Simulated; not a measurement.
Run report: C2H5AlO, single-point calculation

The run: single-point calculation of C2H5AlO. Method and program: RKS wB97M-V/def2-TZVPP.

The geometry comes from this level: PBE0-D4/def2-TZVP.

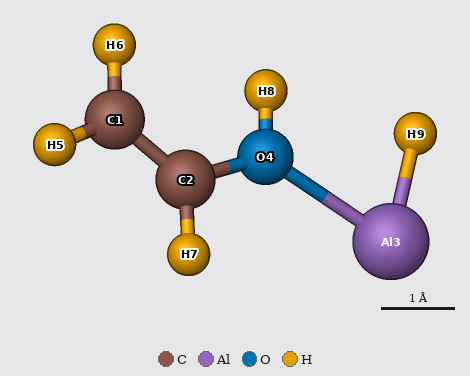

Figure 1. The structure (ball-and-stick view, seen at a tilt; atoms are numbered from 1 in the order of the input). Sticks mark near contacts.

**Results in brief**

```csv
quantity,value
outcome,converged
total energy,−10797.2128 eV
SCF solution under orbital rotations,stable
hardware,"2 threads of Arm Neoverse V1, 23 GiB of memory available, shared host"
wall time,10 s (CPU time 19 s)
peak memory,0.42 GiB
```

**Input file**
```yaml
crystal:
  periodic: [false, false, false]
  atoms:
    - {symbol: C, position_ang: [-0.399391, 0.755000, 1.400072]}
    - {symbol: C, position_ang: [-0.678344, 0.128591, 0.272549]}
    - {symbol: Al, position_ang: [0.055382, -1.385478, -2.527455]}
    - {symbol: O, position_ang: [0.249970, -0.332175, -0.622156]}
    - {symbol: H, position_ang: [-1.206195, 1.080575, 2.040885]}
    - {symbol: H, position_ang: [0.617243, 0.960518, 1.716575]}
    - {symbol: H, position_ang: [-1.678436, -0.095302, -0.078747]}
    - {symbol: H, position_ang: [1.158750, -0.155935, -0.352348]}
    - {symbol: H, position_ang: [1.723452, -1.251890, -2.380379]}
basis:
  gaussian: {orbitals: def2-TZVPP}
hamiltonian: {xc: {name: wB97M-V}}
```

Launched with:
```bash
dft run in.yaml --threads 2 --pin off --events-out ev --progress --plain --max-ram 4352MiB
```

**Output**
```
Functional definition: wB97M-V
  name "wB97M-V"
  cite "Mardirossian & Head-Gordon, J. Chem. Phys. 144, 214110 (2016) doi:10.1063/1.4952647"
  cite "Becke, J. Chem. Phys. 107, 8554 (1997) doi:10.1063/1.475007"
  cite "Vydrov & Van Voorhis, J. Chem. Phys. 133, 244103 (2010) doi:10.1063/1.3521275"
  # Of w^i u^j: cxij and so on, Table III.
  parameter omega = 0.3/bohr
  parameter cx = 0.15
  parameter cx01 = 1.007
  parameter cx10 = 0.259
  parameter css00 = 0.443
  parameter css04 = -1.437
  parameter css10 = -4.535
  parameter css20 = -3.390
  parameter css43 = 4.278
  parameter cos00 = 1.000
  parameter cos10 = 1.358
  parameter cos20 = 2.924
  parameter cos21 = -8.812
  parameter cos60 = -1.390
  parameter cos61 = 9.142
  parameter b = 6.0
  parameter c = 0.01
  gx(w, u) = 1 - cx + cx01*u + cx10*w
  gss(w, u) = css00 + css04*u^4 + css10*w + css20*w^2 + css43*w^4*u^3
  gos(w, u) = cos00 + cos10*w + (cos20 + cos21*u)*w^2 + (cos60 + cos61*u)*w^6
  exchange = spin_sum(e_x_unif_sr(omega)*gx(b97_w, b97_u_x)) + cx*exact_x_sr(omega) + exact_x_lr(omega)
  correlation = spin_sum(e_c_pw_mod_same_spin*gss(b97_w, b97_u_same))
      + integral(e_c_pw_mod_opposite_spin*gos(b97_w_opposite, b97_u_opposite)) + vv10(b, c)
1078 factors; their error is unknown
273 factors; integrals over basis functions are off by at most 1.9e-5 eV
mean field evaluation 1: about -10793.5840 eV, gradient 4.2e1 eV
mean field evaluation 2: about -10795.3023 eV, gradient 3.3e1 eV
mean field evaluation 4: about -10797.1960 eV, gradient 2.0e0 eV
mean field evaluation 8: about -10797.2130 eV, gradient 5.9e-2 eV
mean field evaluation 16: about -10797.2127 eV, gradient 4.6e-5 eV
mean field -10797.21274320 eV, -396.7902496990 hartree, gradient 4.6e-5 eV, S^2 0.000000; 0 other end points of the search recorded, 0 dependent functions left out
reference -10797.21279337 eV, -396.7902515428 hartree; 19, 19 occupied and 186, 186 virtual orbitals, 1078 factors
Total energy: -10797.21279337 eV, -396.7902515428 hartree
```
